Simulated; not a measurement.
# Charge state −1 of V_O in In2O3 (R-3c), part 2 of 2

One charge state (−1) of a vacancy in In2O3 (R-3c), run in a cell of 80 host atoms with 1 O taken out.

Plane-wave PAW DFT, r2SCAN and PBEsol; relaxation and single points of a defect supercell at fixed charge in a uniform background.

So far: Set-up; Relaxing the atoms, r2SCAN.

**2. Relaxing the atoms, r2SCAN (continued)**

Level of this step: plane-wave PAW DFT, r2SCAN; relaxation of all atoms of a defect supercell at fixed charge in a uniform background; PAW set soft_1.

Step by step:

```tsv
step	energy less that of the first step (eV)	largest force component (eV/Å)
1	0.0000	1.3689
2	-1.2881	0.6160
3	-1.6582	0.1057
4	-1.6655	0.0567
5	-1.6677	0.0080
```

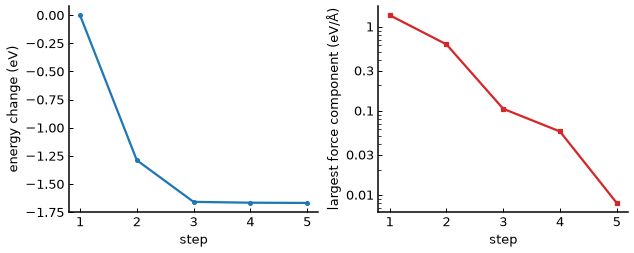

Energy and largest force along the relaxation.

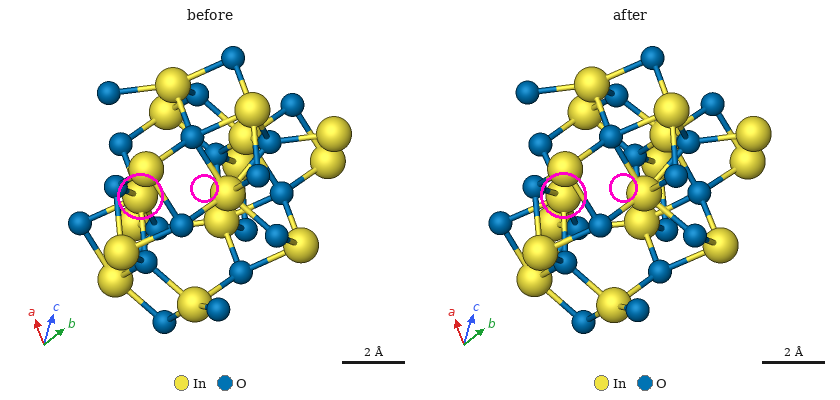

Before and after: the atoms that start within 5 Å of the centre. In53, which moves most, is ringed if it is among them. A ring with no atom in it marks the empty centre.

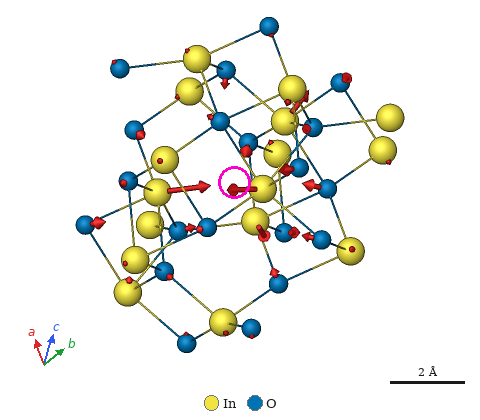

Displacements in the relaxation from the typed sites near the centre, exaggerated, the mean shift taken out; the longest in the cell stands for 0.16 Å. A ring marks the centre wherever it is empty.

The atoms that moved most (Å, from the sites as typed, ahead of the random displacement, the mean shift of all atoms taken out):

```tsv
atom	dx	dy	dz	length
In53	-0.131	0.031	0.078	0.156
In73	0.091	-0.095	-0.076	0.153
In11	-0.040	-0.061	-0.068	0.099
In12	-0.032	-0.065	0.067	0.099
O37	0.062	0.032	0.009	0.071
O6	-0.003	0.070	-0.009	0.070
O78	-0.045	0.027	0.036	0.063
O69	0.045	-0.026	-0.036	0.063
```

The largest force component ends at 0.0080 eV/Å, within the tolerance of 0.02 eV/Å. The energy fell by 1.67 eV, counted from the randomly displaced start.

The atoms nearest to the centre after the run:

```tsv
atom	distance (Å)
In53	1.981
In73	1.983
In12	2.357
In11	2.363
O6	2.763
O37	2.764
O38	2.913
O18	2.920
```

**3. Single point**

The relaxed structure is kept and the sampling changed to a 2×2×2 shifted mesh. This run also reports how far each state near the gap is spread, and the spin density at the nuclei.

The sampling is now a 2×2×2 shifted mesh.

Input file qm1_M1.point/input.yaml:

```yaml
crystal:
  checkpoint: "../qm1_M1.relax.run"
  host: checkpoint
total_charge: -1
basis:
  ecutwfc: 500
  xc_grid: 2
hamiltonian:
  xc: r2scan
  pseudopotentials: { kind: paw, paw: { folder: soft_1 } }
kpoints:
  mp_grid: { grid: [2, 2, 2], shift: [0.5, 0.5, 0.5] }
magnetization:
  spin_polarized: true
  initial_magnetization: 1
  spin_locking: { lock_magnetization: hard }
scf:
  occupations: { method: fermi_dirac, width: 0.01 }
  max_iter: 80
output:
  forces: true
  eigenvalues: true
  charged_corrections:
    epsilon: [5.22, 5.22, 4.98]
    static_epsilon: [12.14, 12.14, 15.15]
    defect_position: [0.523294, 0.375, 0.726706]
  eigenstates: { localisation: true }
  populations: true
  efg: {}
  band_densities: [{ bands: [v1, v1] }, { bands: [c1, c1] }]
  write_density: true
  write_potential: true
  volumetric_format: npy
checkpoint:
  read: "../qm1_M1.relax.run"
  write: "../qm1_M1.point.run"
  compress: false
  write_wavefunctions: false
  write_every: 100000
```

Run with:

```
dft run input.yaml --threads 8 --pin off --max-ram 15073MiB --backend cpu --events-out ev --progress --plain --runs-dir out
```

Numbers of over 12 decimals in the logs are rounded to 6 here.

Log:

```text
[...]
crystal.checkpoint: the structure is that of <dir>, a `relax` run, at its step 5: its result, under r2scan at a charge of -1 e; 79 atoms read, 0 with a starting moment; crystal.structure_sha256 for this input is
In: output.efg is read without spin–orbit coupling, which moves field gradients at and beside such atoms by some per cent and up to a factor of two; PAW files take it under magnetization.noncollinear and magnetization.spin_orbit
[...]
Crystal: 79 atoms, lattice volume = 1020.616 Å³
Basis set: ecut = 500 eV, 25859 PW (Γ), exchange–correlation on 180×180×180 points (8 copies of the dense FFT grid, shifted against one another)
Bands: 429, of which v1, the nominal top of the filled ones, is band 350 counted from 1 (349 counted from 0)
Symmetry: 1 space group operations
[...]
k-points: 4 of 8 (time reversal used)
[...]
Stability of the state it starts from, as read at its close in the collinear treatment: not read, because the mixer in use, unlike msr1, does not test its closes by its own steps (another_mixer); its run was given moments
Starting moments: Σ|m| = 1 μB on 79 of 79 sites; this step starts from the density that it was given
[...]
SCF iter  11: F=-206311.761439 eV  HF=-206311.761439 eV  |F-HF|=9.72e-9  |Δ(HF+E_count)|=   3.71e-8  Δρ=1.00e-6 (↑9.93e-7 ↓1.00e-6)  dr2=3.06e-8  dr2_τ=3.41e-10  dr2_m=5.94e-10  M=1.000 μB ∫|m|=1.049 μB  ethr=1.43e-11  ⟨swp⟩=7.2  Hψ=17082  notcnv=0
SCF 1 converged in 11 iterations: F = -206311.761439 eV  dr2 = 3.06e-8
[...]
this state was not tested for a lower state beside it, because the mixer in use, unlike msr1, does not test its closes by its own steps (another_mixer; see scf.mixing.algorithm and scf.lower_state_search)
SCF converged after 11 iterations
Magnetization: 1.0000 μB (350.0000 up, 349.0000 down)
Absolute magnetization: 1.0321 μB (∫|ρ↑−ρ↓|, with the PAW one-centre terms)
[...]
Per-site moments (μB) at R_I (Å): [(0.00307779, 0.874916), (0.00199746, 0.875591), (0.00439594, 0.875957), [... 76 left out ...]
Free energy (F): -206311.761439 eV
[...]
Internal energy: -206311.761439 eV  (E = F + TS)
E sigma→0 (E₀):  -206311.761439 eV
Fermi energy:    11.484085 (↑ 11.953670, ↓ 10.790640) eV
[...]
--- Forces (eV/Å), atoms counted from 1 ---
  atom   1  In    -0.00424670     0.00779144    -0.04849718
  atom   2  In     0.03208166    -0.03848666     0.11200105
  [... 3 atoms left out ...]
  atom   6  O      0.00241405    -0.12402075     0.00702736
  [... 4 atoms left out ...]
  atom  11  In     0.10071678     0.12705034     0.20155310
  atom  12  In     0.05844073     0.15248384    -0.20134451
  [... 5 atoms left out ...]
  atom  18  O      0.07355500    -0.07267167    -0.19960277
  atom  19  O     -0.08468281     0.03788477    -0.14197006
  [... 17 atoms left out ...]
  atom  37  O     -0.10962054    -0.06167986    -0.00545104
  atom  38  O     -0.10294326     0.02555321     0.20267741
  [... 14 atoms left out ...]
  atom  53  In    -0.34433678    -0.00233568     0.25687181
  [... 5 atoms left out ...]
  atom  59  O      0.07419809    -0.05324431     0.14323492
  [... 13 atoms left out ...]
  atom  73  In     0.17121912    -0.30379297    -0.25972215
  [... 6 atoms left out ...]
  max |Σ_I F_I| component: 7.34e-4 eV/Å
--- PAW observables at the nuclei: V_zz in 10²¹ V/m², potentials from the cell's mean, atoms counted from 1 ---
  [... 10 lines on atoms farther from the defect left out ...]
  atom   6  O  V_zz =    -4.216687   η = 0.2413   by run symmetry: allowed
            electrostatic potential = -627.296122 V   contact ρ = 2157.211701 e/Å³   contact ρ_s (e/Å³): all electrons +0.334385, valence +0.335959
  [... 8 lines on atoms farther from the defect left out ...]
  atom  11  In V_zz =    +9.001579   η = 0.0684   by run symmetry: allowed
[...]
atom  12  In V_zz =    +9.003672   η = 0.0691   by run symmetry: allowed
[...]
atom  18  O  V_zz =    -4.863482   η = 0.7450   by run symmetry: allowed
[...]
atom  19  O  V_zz =    -4.484890   η = 0.6721   by run symmetry: allowed
[...]
atom  37  O  V_zz =    -4.217776   η = 0.2392   by run symmetry: allowed
[...]
atom  38  O  V_zz =    -4.862702   η = 0.7441   by run symmetry: allowed
[...]
atom  53  In V_zz =    +4.846658   η = 0.6875   by run symmetry: allowed
[...]
atom  59  O  V_zz =    -4.484254   η = 0.6721   by run symmetry: allowed
[...]
atom  73  In V_zz =    +4.856016   η = 0.6970   by run symmetry: allowed
[...]
F Makov-Payne    = n/a  (the rows are of the electrons' constant alone; dft place-levels tells what screens the charge)
[...]
--- Band table (eV; the first three rows and the last of 8) ---
[...]
[... further k-points left out ...]
--- Löwdin populations: 79 sites ---
  site symbol       q [e]    m [muB]
     0     In     11.7670     0.0143
     1     In     11.7646     0.0114
  [... 3 atoms left out ...]
     5      O      6.7869     0.0111
  [... 4 atoms left out ...]
    10     In     11.8342     0.0178
    11     In     11.8341     0.0178
  [... 5 atoms left out ...]
    17      O      6.7848     0.0173
    18      O      6.7912     0.0111
  [... 17 atoms left out ...]
    36      O      6.7869     0.0110
    37      O      6.7847     0.0172
  [... 14 atoms left out ...]
    52     In     12.0565     0.0572
  [... 5 atoms left out ...]
    58      O      6.7912     0.0111
  [... 13 atoms left out ...]
    72     In     12.0545     0.0569
  [... 6 atoms left out ...]
  spilling = 0.003695 (of n_electrons = 699.000000)
--- Band densities, each state counted as filled ---
  window                                       electrons  max residual (eV)  cut levels
  bands: [v1, v1]                    1.000000 + 1.000000             4.7e-4           0
  bands: [c1, c1]                    1.000000 + 1.000000             2.9e-4           0
```

It took 5.2 min on 8 threads of Arm Neoverse V2, shared host; peak memory 11 GiB.

Under r2SCAN at a 2×2×2 shifted mesh the largest force component on this structure is 0.34 eV/Å, so it isn't at rest in these settings.

States next to the filling edge at the first k-point, on the run's own zero (eigenstates.tsv). The participation number counts the atoms that a state is spread over, of 79; bands count from 0.

```tsv
spin	band	energy (eV)	occupation	participation	largest share on	share
down	343	8.348	1.00	36.4	O25	0.07
down	344	8.366	1.00	41.8	O66	0.05
down	345	8.375	1.00	36.5	O8	0.05
down	346	8.382	1.00	44.0	O50	0.04
down	347	8.401	1.00	27.3	O55	0.10
down	348	9.892	1.00	23.6	In53	0.12
down	349	11.286	0.00	40.6	In53	0.08
down	350	12.526	0.00	68.6	In53	0.03
down	351	13.073	0.00	15.4	In73	0.16
down	352	13.245	0.00	26.2	In11	0.10
down	353	13.722	0.00	47.1	In12	0.06
up	344	8.347	1.00	42.5	O66	0.05
up	345	8.357	1.00	38.4	O8	0.05
up	346	8.363	1.00	45.3	O50	0.04
up	347	8.383	1.00	28.0	O55	0.09
up	348	9.796	1.00	21.7	In53	0.13
up	349	11.207	1.00	44.2	In53	0.08
up	350	12.486	0.00	68.5	In53	0.03
up	351	13.007	0.00	14.8	In73	0.17
up	352	13.206	0.00	25.8	In11	0.10
up	353	13.692	0.00	47.3	In12	0.06
up	354	13.791	0.00	57.4	In3	0.03
```

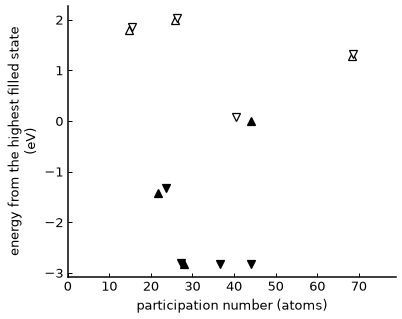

States next to the filling edge at the first k-point: energy against spread. Filled marks are occupied, open marks empty; triangles up and down are the spins.

Löwdin populations of the atoms near the centre, and their excess over far atoms of the same element, which can also hold differences between inequivalent host sites (the log counts sites from 0):

```tsv
atom	distance from the centre (Å)	electrons	excess
In53	1.98	12.056	0.289
In73	1.98	12.054	0.287
In12	2.36	11.834	0.066
In11	2.36	11.834	0.066
O6	2.76	6.787	-0.004
O37	2.76	6.787	-0.004
O38	2.91	6.785	-0.006
O18	2.92	6.785	-0.006
```

The atoms' spheres hold 0.51 of the 1 μB, none over 0.02 μB.

Contact couplings A = (2/3) μ0 ge μB gN μN ρs / (2S h), for each element's most abundant magnetic isotope:

```tsv
atom	isotope	distance from the centre (Å)	contact spin density (e/Å³)	A (MHz)
In53	115In	1.98	3.43	501.1
In73	115In	1.98	3.41	497.9
In24	115In	4.75	3.05	446.0
In3	115In	4.75	3.05	445.7
In23	115In	6.15	2.83	412.7
In4	115In	6.16	2.82	412.4
In21	115In	5.15	2.62	382.5
In71	115In	5.14	2.62	382.4
In60	115In	5.98	2.56	373.6
In61	115In	5.98	2.56	373.2
```

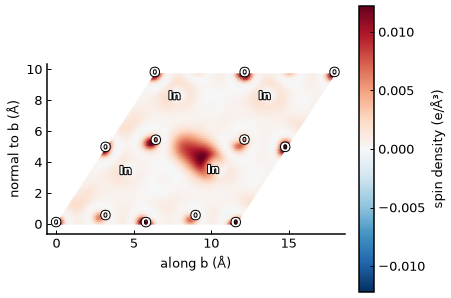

Spin density in the bc plane at fractional x = 0.523, through the centre, with atoms of O and In within 0.45 Å of it.

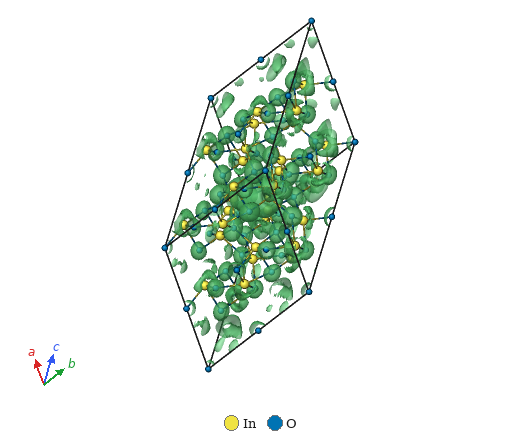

Surfaces of spin density = ±0.0018 e/Å³, which hold about 50 % of the integral of its size. The two colours are the two signs. Bonds to atoms that aren't drawn are left out.

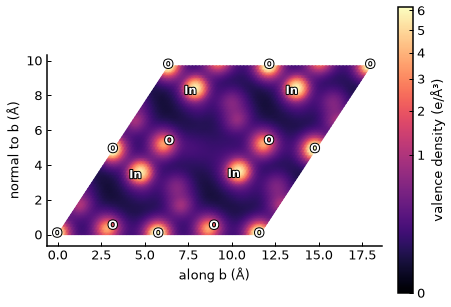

Valence density in the bc plane at fractional x = 0.523, through the centre, with atoms of O and In within 0.45 Å of it. It is the smooth field of the valence electrons, not physical close to the nuclei. The colour scale is stretched toward low values.

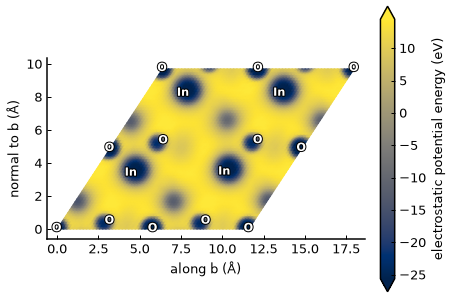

Electrostatic potential energy in the bc plane at fractional x = 0.523, through the centre, with atoms of O and In within 0.45 Å of it. With pseudopotentials it is smooth inside the atoms' cores, unlike the true potential.

**4. Single point, PBEsol**

PBEsol on the same structure is run to see how far the result rests on the functional, though not on the errors that semilocal functionals share; the sampling changes too, to one point at (¼, ¼, ¼), so differences hold both changes.

The sampling is now one point at (¼, ¼, ¼).

Input file qm1_M1.pbesol/input.yaml:

```yaml
crystal:
  checkpoint: "../qm1_M1.relax.run"
  host: checkpoint
total_charge: -1
basis:
  ecutwfc: 420
  xc_grid: 2
hamiltonian:
  xc: pbesol
  pseudopotentials: { kind: paw, paw: { folder: soft_1 }, xc_functional: pbe }
kpoints:
  mp_grid: { grid: [1, 1, 1], shift: [0.25, 0.25, 0.25] }
magnetization:
  spin_polarized: true
  initial_magnetization: 1
  spin_locking: { lock_magnetization: hard }
scf:
  occupations: { method: fermi_dirac, width: 0.01 }
  max_iter: 80
output:
  forces: true
  eigenvalues: true
  charged_corrections:
    epsilon: [5.22, 5.22, 4.98]
    static_epsilon: [12.14, 12.14, 15.15]
    defect_position: [0.523294, 0.375, 0.726706]
checkpoint:
  write: "../qm1_M1.pbesol.run"
  compress: false
  write_wavefunctions: false
  write_every: 100000
```

Log:

```text
[...]
Crystal: 79 atoms, lattice volume = 1020.616 Å³
Basis set: ecut = 420 eV, 20049 PW (Γ), exchange–correlation on 160×160×160 points (8 copies of the dense FFT grid, shifted against one another)
Bands: 429, of which v1, the nominal top of the filled ones, is band 350 counted from 1 (349 counted from 0)
Symmetry: 1 space group operations
[...]
k-points: 1
[...]
Starting moments: Σ|m| = 1 μB on 79 of 79 sites
[...]
SCF iter   1: F=—  HF=-203176.123434 eV  |F-HF|=—  |Δ(HF+E_count)|=         —  Δρ=3.04e-2 (↑2.94e-2 ↓3.04e-2)  dr2=2.42e1  dr2_m=8.78e-3  M=1.000 μB ∫|m|=1.012 μB  β_m=0.30  ethr=3.10e-3  ⟨swp⟩=6.0  Hψ=3208  notcnv=0  defer=8
[...]
--- Forces (eV/Å), atoms counted from 1 ---
  atom   1  In     0.00530603     0.00392047    -0.00975015
  atom   2  In    -0.03037037     0.01256539    -0.02074062
  [... 3 atoms left out ...]
  atom   6  O     -0.01165880     0.07956433     0.00520271
  [... 4 atoms left out ...]
  atom  11  In    -0.04444257    -0.05847099    -0.06200001
  atom  12  In    -0.02980291    -0.06580981     0.06223502
  [... 5 atoms left out ...]
  atom  18  O      0.00712499     0.07908189     0.06830228
  atom  19  O      0.00218406     0.00054979     0.04444333
  [... 17 atoms left out ...]
  atom  37  O      0.07367572     0.02773775    -0.00382752
  atom  38  O      0.06171726     0.04396601    -0.06502763
  [... 14 atoms left out ...]
  atom  53  In     0.17142702    -0.01137968    -0.10814342
  [... 5 atoms left out ...]
  atom  59  O     -0.00148758     0.00331138    -0.04345118
  [... 13 atoms left out ...]
  atom  73  In    -0.09433819     0.13767763     0.10503328
  [... 6 atoms left out ...]
  max |Σ_I F_I| component: 1.63e-5 eV/Å
[...]
--- Band table (eV) ---
[...]
[key lines of the parts left out:]
SCF converged after 12 iterations
Magnetization: 1.0000 μB (350.0000 up, 349.0000 down)
Free energy (F): -203170.045749 eV
Fermi energy:    10.939605 (↑ 11.480746, ↓ 10.357714) eV
```

Wall time 46 s (8 threads); peak memory 4.3 GiB; 5.9 min of CPU time.

Under PBEsol at one point at (¼, ¼, ¼) the largest force component on this structure is 0.17 eV/Å, so it isn't at rest in these settings. Filled and empty levels lie 0.14 eV apart, against 0.16 eV under r2SCAN at the same k-points.

The atoms' spheres hold 0.47 of the 1 μB, none over 0.04 μB.

From the caveats of place-levels on the r2SCAN run of this state at a 2×2×2 shifted mesh, each cut to its opening words:

- charge −1 (1 μB): how wide its charge is, is not read beside other atoms or cores, and a band state would take no correction
- charge −1 (1 μB): a band-filling correction moves a carrier to the host's band edge, which changes its energy by -1.441 eV
- charge −1 (1 μB): the host's ions (past the first shell or, of a walk that freed a part, those that it held) aren't shown at rest: they stand up to 0.075 Å off their sites, 0.67 [...]
- charge −1 (1 μB): its displacements don't fall off away from the defect: farther atoms stand 0.015 Å off the host's places
- charge −1 (1 μB): its moments are held at its close (magnetization.spin_locking), by a field of 0.198 eV a Bohr magneton, and its energy and levels are of the state that this [...]
- charge −1 (1 μB): flagged: stability check not made

**5. What came out**

| Item | Value |
| --- | --- |
| charge | −1 |
| total moment | 1.00 μB, locked in the input |
| energy gained in the first finished relaxation of this state as set up | 1.67 eV, from the randomly displaced start |
| largest displacement from the ideal sites (r2SCAN) | 0.16 Å |
| atoms nearest to the centre (r2SCAN) | In 1.98, In 1.98, In 2.36, In 2.36, O 2.76, O 2.76 Å |
| states at the filling edge | highest filled above lowest empty |

What this shows: At charge −1 the cell relaxes by 1.67 eV from its start (a figure that depends in part on that start) in its first finished relaxation; after the last one (r2SCAN) atoms stand up to 0.16 Å from the ideal sites. place-levels (r2SCAN) holds charge −1 at 1 μB, and puts (0/−1) at 1.81 eV (with band filling) (no change of the lowest state) above the valence top, with a gap of 1.80 eV. The energy fell by 1.668 eV from the randomly displaced start; against the sites as typed, In53 ends farthest off, by 0.16 Å, once the mean shift is taken out. Under r2SCAN at a 2×2×2 shifted mesh the largest force component on this structure is 0.34 eV/Å, so it isn't at rest in these settings. Against a neutral run at the same places, place-levels reads the difference in charge as wide (3.92 Å where it is widest against the cell, wide from 1.57 Å); the carrier so read can be that of either run. Under r2SCAN at a 2×2×2 shifted mesh, the highest filled level lies above the lowest empty one, over k-points or spin channels, under a smearing of 0.01 eV. Under r2SCAN at a 2×2×2 shifted mesh, the place-levels run that reads this state adds a band-filling term of -1.44 eV, which it does where it finds carriers beyond a band edge of the host. Under r2SCAN the spin or a carrier reads as spread out; as far as it is, those hyperfine couplings shrink as the cell grows and aren't those of a centre alone. Under PBEsol at one point at (¼, ¼, ¼), the place-levels run that reads this state adds a band-filling term of -1.16 eV, which it does where it finds carriers beyond a band edge of the host. Keep in mind: r2SCAN makes the gap too small and tends to spread out bound carriers; spin–orbit coupling, which can matter with heavy atoms, is left out; force components of up to 0.34 eV/Å remain in a run at the final settings.

[Logs are printed without paths, hosts, clocks, repeated set-up lines and the standing remarks that a program may print on its own settings, such as how far it seeks lower states.]

[Hosts, paths, dates, database ids (printed as entryN), source tags and the programs' standing remarks are cut or masked in the printed files.]

[A defect's name tells the site on which it was built; relaxed atoms can leave that site.]

[For some hosts the program warned that the k-mesh of the response run may be too coarse for force constants and the static dielectric constant; such warnings are not shown here.]
